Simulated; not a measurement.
# The interstitial Li_i (void) in ZrO2 (P2_1/c) at charge 0, part 2 of 2

Aim: the structure, spin and electronic states of Li_i (void) in ZrO2 (P2_1/c) with charge 0. The model is a cell of 96 host atoms with 1 Li put in.

Plane-wave PAW DFT, r2SCAN; relaxation and single points of a defect supercell.

So far: Starting point; Relaxation, r2SCAN.

## (3) Single point on the relaxed structure

Level of this step: plane-wave PAW DFT, r2SCAN; single point of a neutral defect supercell on the structure relaxed with r2SCAN; PAW set soft_1.

The relaxed structure is kept and the sampling changed to a 2×2×2 shifted mesh. This run also reports how far each state near the gap is spread, and the spin density at the nuclei.

The sampling is now a 2×2×2 shifted mesh.

Input file q0_M1.point/input.yaml:

```yaml
crystal:
  checkpoint: "../q0_M1.relax.run"
  host: checkpoint
basis:
  ecutwfc: 500
  xc_grid: 2
hamiltonian:
  xc: r2scan
  pseudopotentials: { kind: paw, paw: { folder: soft_1 } }
kpoints:
  mp_grid: { grid: [2, 2, 2], shift: [0.5, 0.5, 0.5] }
magnetization:
  spin_polarized: true
  initial_magnetization: 1
  spin_locking: { lock_magnetization: hard }
scf:
  occupations: { method: fermi_dirac, width: 0.01 }
  max_iter: 80
output:
  forces: true
  eigenvalues: true
  charged_corrections:
    epsilon: [[5.41, 0.0, 0.17], [0.0, 5.46, 0.0], [0.17, 0.0, 5.06]]
    static_epsilon: [[24.57, 0.0, 1.56], [0.0, 22.75, 0.0], [1.56, 0.0, 17.9]]
    defect_position: [0.042245, 0.490765, 0.254874]
  eigenstates: { localisation: true }
  populations: true
  efg: {}
  band_densities: [{ bands: [v1, v1] }, { bands: [c1, c1] }]
  write_density: true
  write_potential: true
  volumetric_format: npy
  elf: true
checkpoint:
  read: "../q0_M1.relax.run"
  write: "../q0_M1.point.run"
  compress: false
  write_wavefunctions: false
  write_every: 100000
```

Command:

```bash
$ dft run input.yaml --threads 4 --pin off --max-ram 15073MiB --backend cpu --events-out ev --progress --plain --runs-dir out
```

Numbers of over 12 decimals in the logs are rounded to 6 here.

Log:

```text
[...]
crystal.checkpoint: the structure is that of <dir>, a `relax` run, at its step 7: its result, under r2scan at a charge of 0 e; 97 atoms read, 0 with a starting moment; crystal.structure_sha256 for this input is
Zr: output.efg is read without spin–orbit coupling, which moves field gradients at and beside such atoms by some per cent and up to a factor of two; PAW files take it under magnetization.noncollinear and magnetization.spin_orbit
[...]
Crystal: 97 atoms, lattice volume = 1132.759 Å³
Basis set: ecut = 500 eV, 28759 PW (Γ), exchange–correlation on 160×160×160 points (8 copies of the dense FFT grid, shifted against one another)
Bands: 483, of which v1, the nominal top of the filled ones, is band 386 counted from 1 (385 counted from 0)
Symmetry: 1 space group operations
[...]
k-points: 4 of 8 (time reversal used)
[...]
Stability of the state it starts from, as read at its close in the collinear treatment: not read, because the mixer in use, unlike msr1, does not test its closes by its own steps (another_mixer); its run was given moments
Starting moments: Σ|m| = 1 μB on 97 of 97 sites; this step starts from the density that it was given
[...]
SCF iter  11: F=-171028.462715 eV  HF=-171028.462715 eV  |F-HF|=2.91e-11  |Δ(HF+E_count)|=   1.57e-8  Δρ=5.52e-7 (↑5.52e-7 ↓4.78e-7)  dr2=1.01e-8  dr2_τ=1.51e-10  dr2_m=2.36e-10  M=1.000 μB ∫|m|=1.101 μB  ethr=7.20e-12  ⟨swp⟩=7.0  Hψ=19272  notcnv=0
SCF 1 converged in 11 iterations: F = -171028.462715 eV  dr2 = 1.01e-8
[...]
this state was not tested for a lower state beside it, because the mixer in use, unlike msr1, does not test its closes by its own steps (another_mixer; see scf.mixing.algorithm and scf.lower_state_search)
SCF converged after 11 iterations
Magnetization: 1.0000 μB (386.0000 up, 385.0000 down)
Absolute magnetization: 1.1072 μB (∫|ρ↑−ρ↓|, with the PAW one-centre terms)
[...]
Per-site moments (μB) at R_I (Å): [(0.016105, 0.845224), (0.021006, 0.848785), (0.023040, 0.840336), [... 94 left out ...]
Free energy (F): -171028.462715 eV
[...]
Internal energy: -171028.462514 eV  (E = F + TS)
E sigma→0 (E₀):  -171028.462614 eV
Entropy (-TS):   -0.000201 eV (-0.002 meV/atom)
Fermi energy:    14.312859 (↑ 14.347649, ↓ 12.155963) eV
[...]
--- Forces (eV/Å), atoms counted from 1 ---
  atom   1  Zr    -0.01520259     0.01675690     0.01254638
  atom   2  Zr    -0.04336373     0.04932994     0.01449162
  [... 5 atoms left out ...]
  atom   8  O     -0.02371558    -0.01032832     0.01080546
  [... 18 atoms left out ...]
  atom  27  Zr     0.01967754    -0.02899522     0.00308319
  atom  28  Zr     0.02184789    -0.06398004     0.01649515
  atom  29  O     -0.02184393     0.00285897    -0.02407322
  atom  30  O      0.00155897     0.00758217    -0.00176407
  [... 2 atoms left out ...]
  atom  33  O      0.02980536     0.01169948    -0.01472282
  [... 15 atoms left out ...]
  atom  49  Zr    -0.00806806     0.04799892     0.01109590
  [... 9 atoms left out ...]
  atom  59  O     -0.01320891     0.00101939    -0.00644609
  atom  60  O      0.00732816    -0.01246696     0.00676589
  [... 36 atoms left out ...]
  atom  97  Li    -0.00044222     0.00275756     0.00932548
  max |Σ_I F_I| component: 1.30e-3 eV/Å
--- PAW observables at the nuclei: V_zz in 10²¹ V/m², potentials from the cell's mean, atoms counted from 1 ---
  [... 14 lines on atoms farther from the defect left out ...]
  atom   8  O  V_zz =    -1.894195   η = 0.9896   by run symmetry: allowed
            electrostatic potential = -627.307745 V   contact ρ = 2154.977438 e/Å³   contact ρ_s (e/Å³): all electrons +0.006258, valence +0.011927
  [... 36 lines on atoms farther from the defect left out ...]
  atom  27  Zr V_zz =    +7.150504   η = 0.1759   by run symmetry: allowed
[...]
atom  28  Zr V_zz =    -1.879127   η = 0.4143   by run symmetry: allowed
[...]
atom  29  O  V_zz =    +1.527346   η = 0.9997   by run symmetry: allowed
[...]
atom  30  O  V_zz =    +1.673495   η = 0.8946   by run symmetry: allowed
[...]
atom  33  O  V_zz =    +1.042084   η = 0.4270   by run symmetry: allowed
[...]
atom  49  Zr V_zz =    +2.924400   η = 0.8385   by run symmetry: allowed
[...]
atom  59  O  V_zz =    +1.533985   η = 0.5236   by run symmetry: allowed
[...]
atom  60  O  V_zz =    -2.092627   η = 0.5796   by run symmetry: allowed
[...]
atom  97  Li V_zz =    +0.284761   η = 0.8782   by run symmetry: allowed
[...]
--- Band table (eV; the first three rows and the last of 8) ---
[...]
[... further k-points left out ...]
--- Löwdin populations: 97 sites ---
  site symbol       q [e]    m [muB]
     0     Zr     10.4686     0.0412
     1     Zr     10.4643     0.0534
  [... 5 atoms left out ...]
     7      O      6.8014     0.0023
  [... 18 atoms left out ...]
    26     Zr     10.4653     0.0359
    27     Zr     10.5595     0.0678
    28      O      6.7894    -0.0021
    29      O      6.7397    -0.0021
  [... 2 atoms left out ...]
    32      O      6.7546     0.0026
  [... 15 atoms left out ...]
    48     Zr     10.5195     0.0840
  [... 9 atoms left out ...]
    58      O      6.7870    -0.0025
    59      O      6.7620    -0.0028
  [... 36 atoms left out ...]
    96     Li      2.2540     0.0004
  spilling = 0.004199 (of n_electrons = 771.000000)
--- Band densities, each state counted as filled ---
  window                                       electrons  max residual (eV)  cut levels
  bands: [v1, v1]                    1.000000 + 1.000000             7.9e-5           0
  bands: [c1, c1]                    1.000000 + 1.000000             7.5e-5           0
```

The job ended after 16 min (4 threads of Intel Xeon Platinum 8259CL at 2.50GHz (Skylake/Cascade Lake), shared host; peak memory 12 GiB; 59 min of CPU time).

Under r2SCAN at a 2×2×2 shifted mesh the largest force component on this structure is 0.07 eV/Å.

States next to the filling edge at the first k-point, on the run's own zero (eigenstates.tsv). The participation number counts the atoms that a state is spread over, of 97; bands count from 0.

```tsv
spin	band	energy (eV)	occupation	participation	largest share on	share
down	379	9.634	1.00	50.4	O6	0.04
down	380	9.659	1.00	35.0	O60	0.09
down	381	9.746	1.00	63.8	O83	0.03
down	382	9.775	1.00	41.1	O60	0.04
down	383	9.932	1.00	29.3	O60	0.07
down	384	9.961	1.00	31.2	O36	0.05
down	385	14.365	0.00	61.2	Zr49	0.04
down	386	14.470	0.00	61.4	Zr28	0.03
down	387	14.583	0.00	57.9	Zr28	0.04
down	388	14.665	0.00	39.2	Zr28	0.10
down	389	14.682	0.00	42.6	Zr27	0.07
up	380	9.658	1.00	34.9	O60	0.09
up	381	9.745	1.00	64.0	O83	0.03
up	382	9.775	1.00	41.1	O60	0.04
up	383	9.933	1.00	29.4	O60	0.07
up	384	9.963	1.00	31.3	O36	0.05
up	385	14.286	1.00	50.5	Zr49	0.06
up	386	14.414	0.00	58.0	Zr28	0.04
up	387	14.531	0.00	52.4	Zr28	0.05
up	388	14.609	0.00	34.4	Zr28	0.11
up	389	14.627	0.00	48.0	Zr49	0.06
up	390	14.657	0.00	53.0	Zr28	0.04
```

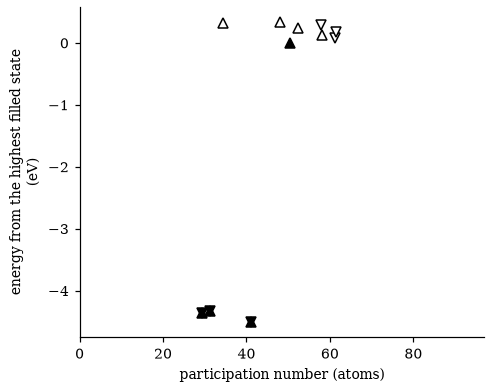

States next to the filling edge at the first k-point: energy against spread. Filled marks are occupied, open marks empty; triangles up and down are the spins.

Under r2SCAN at the first k-point of a 2×2×2 shifted mesh, the highest filled state is spin up, spread over 50 of 97 atoms, and the lowest empty one, 0.08 eV above it, is spin down, spread over 61 of 97 atoms.

Löwdin populations of the atoms near the centre, and their excess over far atoms of the same element, which can also hold differences between inequivalent host sites (the log counts sites from 0):

```tsv
atom	distance from the centre (Å)	electrons	excess
Li97	0.27	2.254	-
O29	1.94	6.789	0.067
O30	1.95	6.740	0.017
O60	1.98	6.762	0.040
O59	2.05	6.787	0.065
O8	2.13	6.801	0.079
Zr28	2.25	10.560	0.105
Zr49	2.73	10.519	0.065
```

The atoms' spheres hold 0.43 of the 1 μB, none over 0.04 μB.

Contact couplings A = (2/3) μ0 ge μB gN μN ρs / (2S h), for each element's most abundant magnetic isotope:

```tsv
atom	isotope	distance from the centre (Å)	contact spin density (e/Å³)	A (MHz)
Zr49	91Zr	2.73	-0.237	14.7
Zr28	91Zr	2.25	-0.183	11.3
Zr3	91Zr	3.09	-0.146	9.0
Zr76	91Zr	4.22	-0.121	7.5
Zr2	91Zr	4.32	-0.0968	6.0
Zr1	91Zr	3.38	-0.0958	5.9
Zr51	91Zr	5.26	-0.0935	5.8
Zr50	91Zr	3.07	-0.0934	5.8
Zr73	91Zr	5.71	-0.0838	5.2
Zr52	91Zr	6.45	-0.0782	4.8
```

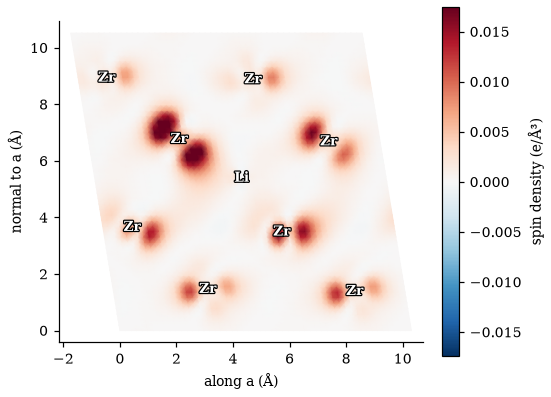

Spin density in the ac plane at fractional y = 0.491, through the centre, with atoms of Zr and Li within 0.45 Å of it.

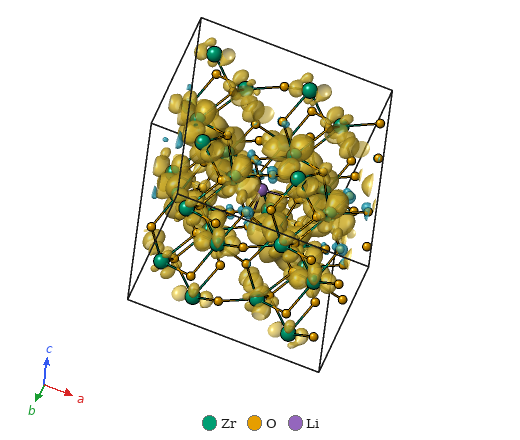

Surfaces of spin density = ±0.0029 e/Å³, which hold about 50 % of the integral of its size. The two colours are the two signs. Bonds to atoms that aren't drawn are left out.

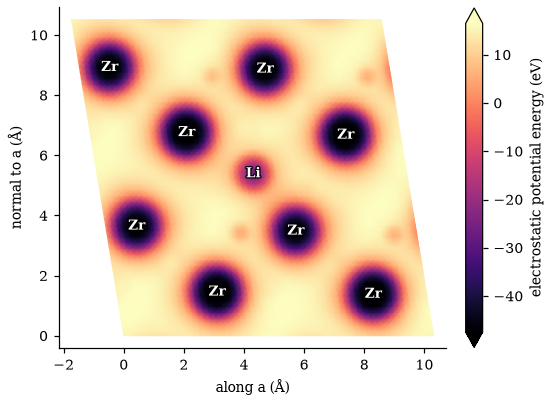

Electrostatic potential energy in the ac plane at fractional y = 0.491, through the centre, with atoms of Zr and Li within 0.45 Å of it. With pseudopotentials it is smooth inside the atoms' cores, unlike the true potential.

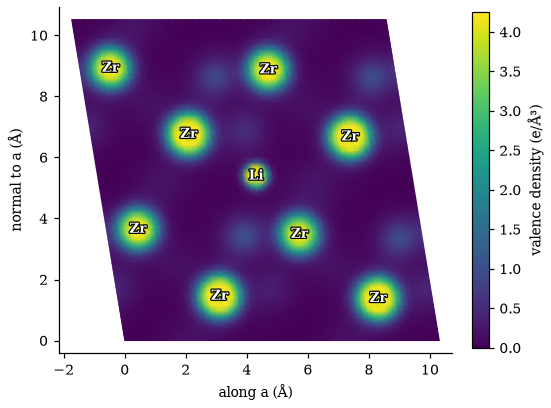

Valence density in the ac plane at fractional y = 0.491, through the centre, with atoms of Zr and Li within 0.45 Å of it. It is the smooth field of the valence electrons, not physical close to the nuclei.

From the caveats of place-levels on the r2SCAN run of this state at a 2×2×2 shifted mesh, each cut to its opening words:

- charge 0 (1 μB): its displacements don't fall off away from the defect: farther atoms stand 0.024 Å off the host's places
- charge 0 (1 μB): flagged: stability check not made

## (4) What came out

```
charge                                                                 : 0
total moment                                                           : 1.00 μB, locked in the input
energy gained in the first finished relaxation of this state as set up : 2.86 eV, from the start as set up
largest displacement from the places given at the start                : 0.27 Å
neighbours of Li97                                                     : O 1.82, O 1.88, O 2.08, O 2.09, O 2.21, Zr 2.45 Å
highest filled state at the first k-point                              : spin up, spread over 50 of 97 atoms
lowest empty state at the first k-point                                : 0.08 eV above it, spin down, spread over 61 of 97 atoms
```

**Reading.** At charge 0 the cell relaxes by 2.86 eV from its start (a figure that depends in part on that start) in its first finished relaxation; after the last one (r2SCAN) atoms stand up to 0.27 Å from the places given at the start; at the first k-point the highest filled state is spread over 50 of 97 atoms and the lowest empty one lies 0.08 eV above it. place-levels (r2SCAN) holds charge 0 at 1 μB, and puts (+1/0) at 4.15 eV above the valence top, with a gap of 4.16 eV. The energy fell by 2.861 eV from the randomly displaced start; against the sites as typed, Li97 ends farthest off, by 0.27 Å. Under r2SCAN the spin or a carrier reads as spread out; as far as it is, those hyperfine couplings shrink as the cell grows and aren't those of a centre alone. Keep in mind: r2SCAN makes the gap too small and tends to spread out bound carriers.

[Logs are printed without paths, hosts, clocks, repeated set-up lines and the standing remarks that a program may print on its own settings, such as how far it seeks lower states.]

[Hosts, paths, dates, database ids (printed as entryN), source tags and the programs' standing remarks are cut or masked in the printed files.]

[A defect's name tells the site on which it was built; relaxed atoms can leave that site.]

[For some hosts the program warned that the k-mesh of the response run may be too coarse for force constants and the static dielectric constant; such warnings are not shown here.]
